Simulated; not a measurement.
# λ, α²F and ρ(T) of BaAs2Rh2 (I4/mmm), part 2 of 3

How good a conductor is BaAs2Rh2 (I4/mmm) when only phonons scatter, and how much computing does the answer need?

DFT PBEsol, scalar-relativistic, plane waves, PAW.

So far. Step 3 (Relaxation): The largest force is now 1.9e-4 eV/Å and the largest stress component 0.022 GPa. Step 4 (Relaxing tightly for phonons): The largest force is now 9.9e-4 eV/Å and the largest stress component 0.0043 GPa, small enough for phonons. The relaxed cell has a = 4.015, c = 12.801 Å (conventional setting).

## 5. Coupling and resistivity: q 3×3×3, k 9×9×9, scattering 16×16×16

Phonons, couplings and the Boltzmann equation in one run.

Contents of input.yaml:

```yaml
crystal:
  lattice:
    - [-2.0074897223, 2.0074897223, 6.4007207375]
    - [2.0074897223, -2.0074897223, 6.4007207375]
    - [2.0074897223, 2.0074897223, -6.4007207375]
  atoms:
    - { symbol: Ba, position: [0.0, 0.0, 0.0] }
    - { symbol: As, position: [0.3577708587, 0.3577708587, 0.0] }
    - { symbol: As, position: [0.6422291413, 0.6422291413, 0.0] }
    - { symbol: Rh, position: [0.75, 0.25, 0.5] }
    - { symbol: Rh, position: [0.25, 0.75, 0.5] }
kpoints:
  mp_grid: { grid: [9, 9, 9] }
hamiltonian:
  xc: pbesol
scf:
  occupations: { method: methfessel_paxton, width: 0.2 }
output:
  eigenvalues: true
phonons:
  method: dfpt
  qmesh: [3, 3, 3]
  temperatures: { t_max: 1000, t_step: 50 }
  qpath:
    path:
      - [0.0, 0.0, 0.0]
      - [0.0, 0.0, 0.5]
      - [0.25, 0.25, 0.25]
      - [0.0, 0.5, 0.0]
      - [0.0, 0.0, 0.0]
      - [0.5, 0.5, -0.5]
    npoints: 6
  electrical_resistivity:
    mesh: [16, 16, 16]
    temperatures: [20.0, 50.0, 80.0, 100.0, 150.0, 200.0, 273.0, 300.0, 400.0, 500.0, 600.0, 800.0]
  superconductivity: { mesh: [16, 16, 16] }
```

Command:

```sh
dft run input.yaml --threads 16 --pin off --max-ram 61440MiB --backend cuda --events-out ev --progress --plain --runs-dir out
```

Numbers of over 12 decimals in the logs are rounded to 6 here.

What it wrote:

```text
Warning: phonons: the dynamical matrix that this run interpolates holds no multipole term above the dipole-dipole one, and a site of this crystal is no centre of inversion, so its interpolated transverse optical and acoustic branches and sound speeds can stay off near Gamma, and the density of states and the thermodynamics with them. What a run solves at a wave vector of phonons.qpoints, Gamma apart, where the deck admits one, is free of this, and under fd what a larger phonons.supercell samples
[...]
Crystal: 5 atoms, lattice volume = 103.180 Å³
Basis set: ecut = 420 eV, 1993 PW (Γ), exchange–correlation on 96×96×96 points (8 copies of the dense FFT grid, shifted against one another)
Bands: 45, of which v1, the nominal top of the filled ones, is band 37 counted from 1 (36 counted from 0)
Symmetry: 16 space group operations
k-points: 75 of 729
[...]
SCF iter   1: F=—  HF=-28170.383875 eV  |F-HF|=—  |Δ(HF+E_count)|=         —  Δρ=7.64e-3  dr2=7.27e-2  ethr=1.77e-3  ⟨swp⟩=8.2  Hψ=14071  notcnv=0
[...]
SCF iter   2: F=—  HF=-28170.373390 eV  |F-HF|=—  |Δ(HF+E_count)|=   1.05e-2  S|Δr|=    0.00e0  Δρ=3.28e-3  dr2=1.70e-2  ethr=9.82e-5  ⟨swp⟩=2.0  Hψ=4232  notcnv=0
[...]
SCF iter  12: F=-28170.371529 eV  HF=-28170.371529 eV  |F-HF|=3.64e-12  |Δ(HF+E_count)|=  3.64e-12  S|Δr|=    0.00e0  Δρ=2.03e-8  dr2=3.94e-13  ethr=1.00e-12  ⟨swp⟩=10.7  Hψ=18221  notcnv=0
SCF 1 converged in 12 iterations: F = -28170.371529 eV  dr2 = 3.94e-13
[...]
iter 1 solved again at ethr=1.61e-6 eV; its pass at ethr=3.10e-3 eV (dr2=1.19e-3 eV) is discarded
SCF iter   1: F=—  HF=-28170.371140 eV  |F-HF|=—  |Δ(HF+E_count)|=         —  Δρ=3.83e-6  dr2=8.62e-9  ethr=1.61e-6  ⟨swp⟩=3.1  Hψ=21763  notcnv=0
[...]
SCF 2 converged in 10 iterations: F = -28170.371529 eV  dr2 = 6.49e-15
[...]
SCF 3 converged in 12 iterations: F = -28170.371529 eV  dr2 = 3.93e-13
[...]
SCF converged after 12 iterations
[...]
the resistivity is that of a variational response, whose dependence on the energy is improved iteratively
  at the Fermi level of each mesh (of a tensor a third of its trace):
           mesh   spin    states/(eV spin)  plasma energy (eV)         λ      λ_tr    ħω_log (meV)
       16×16×16                     1.5695              4.1238    0.4745    0.5255          12.914
          8×8×8                     1.5107              3.9041    0.4805    0.5302          12.937
          4×4×4                     1.5871              3.6713    0.5043    0.5862          13.059
  resistivity on the deck's mesh, µΩ·cm:
     T (K)       trace/3  mesh converged            xx            yy            zz    lowest order   relaxation time
     20.00     1.4738e-1              no     1.4335e-1     1.4334e-1     1.5544e-1       2.4079e-1         1.5193e-1
     50.00      2.6451e0              no      2.6181e0      2.6181e0      2.6990e0        3.0628e0          2.6546e0
     80.00      6.5401e0              no      6.4983e0      6.4983e0      6.6237e0        7.0539e0          6.5899e0
    100.00      9.2968e0              no      9.2585e0      9.2585e0      9.3735e0        9.8258e0          9.3793e0
    150.00      1.6109e1              no      1.6087e1      1.6087e1      1.6154e1        1.6679e1          1.6271e1
    200.00      2.2718e1              no      2.2700e1      2.2700e1      2.2754e1        2.3374e1          2.2954e1
    273.00      3.2180e1              no      3.2144e1      3.2144e1      3.2253e1        3.3009e1          3.2519e1
    300.00      3.5661e1              no      3.5611e1      3.5611e1      3.5760e1        3.6560e1          3.6037e1
    400.00      4.8562e1              no      4.8432e1      4.8432e1      4.8821e1        4.9747e1          4.9075e1
    500.00      6.1560e1              no      6.1303e1      6.1303e1      6.2074e1        6.3070e1          6.2218e1
    600.00      7.4718e1              no      7.4278e1      7.4278e1      7.5597e1        7.6610e1          7.5521e1
    800.00      1.0163e2              no      1.0059e2      1.0059e2      1.0371e2        1.0457e2          1.0272e2
  mean free path at 20 K (of a tensor a third of its trace): 1271 nm by what each carries, 986 by the Fermi surface alone
[...]
Hall coefficient in a weak field at 800 K (a third of the trace): -5.709e-11 m³/C (as a tensor it moves by 43.8 % between the two finest meshes); by each state's relaxation time: -4.782e-11 m³/C; by a constant relaxation time: (none: it, or that of a finer mesh, parts from a neighbouring mesh's by over half of the finer one's)
  the resistivity times a path that all electrons share, by the Fermi surface of the deck's mesh alone (a third of the trace): 1.452e-15 Ω·m²
  not converged in the mesh (λ; the resistivity at 20 K by 12.36 %; the resistivity at 50 K by 18.42 %; the resistivity at 80 K by 19.06 %; the resistivity at 100 K by 18.99 %; the resistivity at 150 K by 18.87 %; the resistivity at 200 K by 18.88 %; the resistivity at 273 K by 18.71 %; the resistivity at 300 K by 18.63 %; the resistivity at 400 K by 17.94 %; the resistivity at 500 K by 17.18 %; the resistivity at 60 [...]
  vibrations of 27 cells: unjudged by the run; compare a larger repeat
  the changes of the potential over all sites missed a rigid shift's by 0.00 % (the site terms' by 0.09 %)
  at the force constants' own smearing the fine mesh and the k-points of their solves give squared frequencies that differ by 3.6 % of the larger at the most, at (0, 0, 0.3333)
--- Superconductivity: potentials and phonons of a 3×3×3 supercell ---
           mesh         λ    ħω_log (meV)  μ* declared at (meV)
       16×16×16    0.4745          12.914               16.212
          8×8×8    0.4805          12.937               16.053
          4×4×4    0.5043          13.059               16.074
  λ by the species' shares of the modes' patterns: Ba 0.1200, As 0.1850, Rh 0.1694
  with the Fermi level up to 33.1 meV (the hardest mode) off, states and modes as they are: density of states 1.4924 to 1.5944 /eV of one spin and cell, λ 0.4714 to 0.4832
  transition temperature on the deck's mesh (K), isotropic and anisotropic, restricted to the Fermi surface (FSR) and over the full bandwidth (FBW), and the last with the density of states resolved in a narrower window:
        μ*   McMillan   Allen–Dynes      iso. FSR      iso. FBW    aniso. FSR    aniso. FBW  narrow window
      0.08      2.001         2.048         1.846         1.847         2.277         2.280          2.281
      0.10      1.468         1.499         1.313         1.314         1.720         1.720          1.722
      0.12      1.024         1.043         0.891         0.891         1.265         1.263          1.264
      0.13      0.836         0.851         0.718         0.719         1.073         1.070          1.071
      0.14      0.670         0.682         0.570         0.570         0.903         0.899          0.900
      0.16      0.404         0.411         0.340         0.339         0.625         0.620          0.621
      0.20      0.102         0.103    none_found    none_found         0.272         0.268          0.268
  none_found: no transition down to 0.1 K
  isotope coefficients −∂ln Tc/∂ln M under μ* = 0.13, the force constants as they are, of the isotropic transitions restricted to the Fermi surface and over the full bandwidth: Ba 0.115 and 0.115, As 0.081 and 0.081, Rh 0.116 and 0.116
  gaps at the Fermi level over the full bandwidth under μ* = 0.1, 0.430 K: 0.026 to 0.372 meV
[...]
not converged in the mesh (the transition temperature): between neighbouring meshes, the two finest first, λ moves by 1.25 % and 4.97 % and the anisotropic transition temperature over the full bandwidth at μ* = 0.13 by 6.46 % and 51.10 %; converged means that the two finest part by at most 2.00 % and 5.00 %
  vibrations of 27 cells: unjudged by the run; compare a larger repeat
[...]
```

Wall time 1.7 min (1 × NVIDIA GB200 with 16 threads of Arm Neoverse V2, shared host); peak memory 8.7 GiB; 14 min of CPU time.

This step gave:

| Property | Result |
| --- | --- |
| zero-point energy | 0.1415 eV/cell |
| share of imaginary modes in the plain interpolation between solved wavevectors | 0 |
| highest frequency, solved or plainly interpolated | 266.8 cm⁻¹ |
| Debye temperature (second moment) | 311 K |
| resistivity at 300 K | 35.66 μΩ cm, mean of the axes |
| coupling constant λ | 0.4745 |
| density of states at the Fermi level | 1.569 states/eV a spin and cell |
| log mean phonon energy ħω_log | 12.91 meV |
| transport coupling constant λ_tr | 0.5258, 0.5258, 0.5248 (xx, yy, zz) |
| Drude plasma energy | 4.099, 4.099, 4.173 eV (xx, yy, zz) |
| resistivity times mean free path | 14.23, 14.23, 15.09 × 10⁻¹⁶ Ω m² (xx, yy, zz) |
| second-moment phonon energy ħω₂ | 16.21 meV |

The Eliashberg function α²F has structure finer than the step of the table below, so its rows give means over 2 meV, whole bins alone (the curve runs from 0.129 to 33.0 meV). Peaks (meV: height): α²F 8.9: 0.386, 10.2: 0.206, 14.9: 0.247, 15.9: 0.361, 19.5: 0.329, 25.8: 0.472, 26.8: 0.310; α²F tr 8.9: 0.483, 10.2: 0.244, 14.9: 0.321, 15.9: 0.410, 19.5: 0.321, 25.8: 0.536, 26.8: 0.376.

Table of Eliashberg function α²F by phonon energy; means over each step:

```csv
phonon energy (meV),α²F,α²F tr
2,0.00110,3.5e-4
4,0.00714,0.00542
6,0.0393,0.0396
8,0.218,0.267
10,0.164,0.194
12,0.103,0.111
14,0.109,0.140
16,0.238,0.267
18,0.169,0.169
20,0.133,0.133
22,0,0
24,0,0
26,0.216,0.246
28,0.181,0.161
30,0.0999,0.0743
```

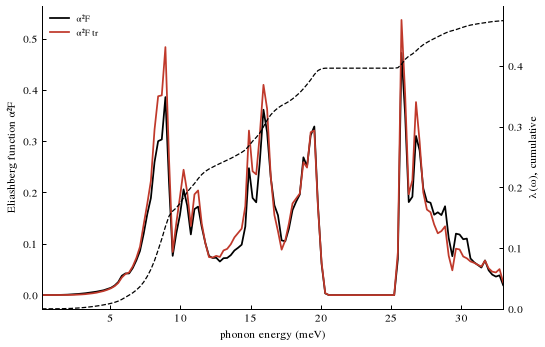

Eliashberg function α²F against phonon energy. The dashed line is the running λ.

By its own test the run is not converged in the mesh. λ = 0.474 and 35.7 μΩ cm at 300 K. The run's own test puts 19 % between its two finest meshes on the component of the resistivity at 300 K that moves most, so it is not converged.

(Continued in part 3 of 3.)

[Logs are printed without paths, hosts, clocks, repeated set-up lines and the standing remarks that a program may print on its own settings, such as how far it seeks lower states.]

[Hosts, paths, dates, database ids (printed as entryN), source tags and the programs' standing remarks are cut or masked in the printed files.]
